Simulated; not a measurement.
# Formation energy of Sb_B in BP

Sb on a B site (Sb_B) in BP (F4̄3m), in a supercell of 54 atoms. The total energies were computed with r²SCAN. Formation energies are given with chemical potentials of the pure elements. For B that is the B-rich limit. Other conditions shift all charge states alike, by an amount that depends on the compounds of Sb too. Each straight piece belongs to one charge state, whose charge is the slope; dots mark the transition levels.

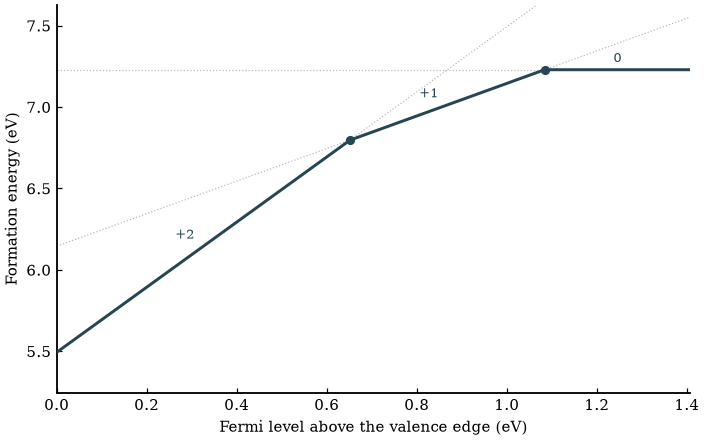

As the Fermi level rises through the gap, the lowest state goes +2 → +1 → 0. The transition levels are ε(+2/+1) = 0.65 eV and ε(+1/0) = 1.08 eV above the valence edge.

Charge states from +2 to −1 were run. In charge state −1 carriers would sit in a band of the host, so it is left out. The corrections for finite cell size reach 1.89 eV. The gap is 1.41 eV in r²SCAN, as a rule still less than the measured one. The chemical potential of Sb is that of the pure element; where a compound with the host's elements holds it more firmly, the true limit is lower, which raises all these energies alike and leaves the levels alone.

Wall times in the study that this comes from, which may hold more runs than are used here, all on 4 threads of Intel Xeon Platinum 8488C (Sapphire Rapids), shared host:

| run | level | formula | atoms | charge | k-mesh | cutoff | runs | wall time |
| --- | --- | --- | --- | --- | --- | --- | --- | --- |
| relaxation of atoms | r2SCAN, spin-polarised | B26SbP27 | 54 | -1 | 2×2×2 | 500 eV | 1 | 19 min |
| relaxation of atoms | r2SCAN | B26SbP27 | 54 | 0 | 2×2×2 | 500 eV | 1 | 1.7 min |
| relaxation of atoms | r2SCAN, spin-polarised | B26SbP27 | 54 | +1 | 2×2×2 | 500 eV | 1 | 4.5 min |
| relaxation of atoms | r2SCAN | B26SbP27 | 54 | +2 | 2×2×2 | 500 eV | 1 | 91 s |
| relaxation of atoms | r2SCAN, spin-polarised | B26SbP27 | 54 | 0 | 2×2×2 | 500 eV | 1 | 5.8 min |
| relaxation of atoms | r2SCAN | BP | 2 | 0 | 6×6×6 | 500 eV | 1 | 0.9 s |
| SCF and fields at the nuclei, from a saved state | r2SCAN, spin-polarised | B26SbP27 | 54 | -1 | 2×2×2 | 500 eV | 1 | 32 s |
| SCF, from a saved state | r2SCAN | B26SbP27 | 54 | 0 | 2×2×2 | 500 eV | 4 | 21 to 27 s each |
| SCF and fields at the nuclei, from a saved state | r2SCAN, spin-polarised | B26SbP27 | 54 | +1 | 2×2×2 | 500 eV | 1 | 33 s |
| SCF, from a saved state | r2SCAN | B26SbP27 | 54 | +2 | 2×2×2 | 500 eV | 1 | 16 s |
| SCF and fields at the nuclei, from a saved state | r2SCAN, spin-polarised | B26SbP27 | 54 | 0 | 2×2×2 | 500 eV | 1 | 39 s |
| SCF and bands | r2SCAN | BP | 2 | 0 | 6×6×6 | 500 eV | 1 | 1.4 s |
| place-levels (post-processing) | r2SCAN | B26SbP27 | 54 | 0 | – | – | 1 | 0.43 s |

Each time is that of one step. Some steps read the files of earlier runs, which need not all be listed here.
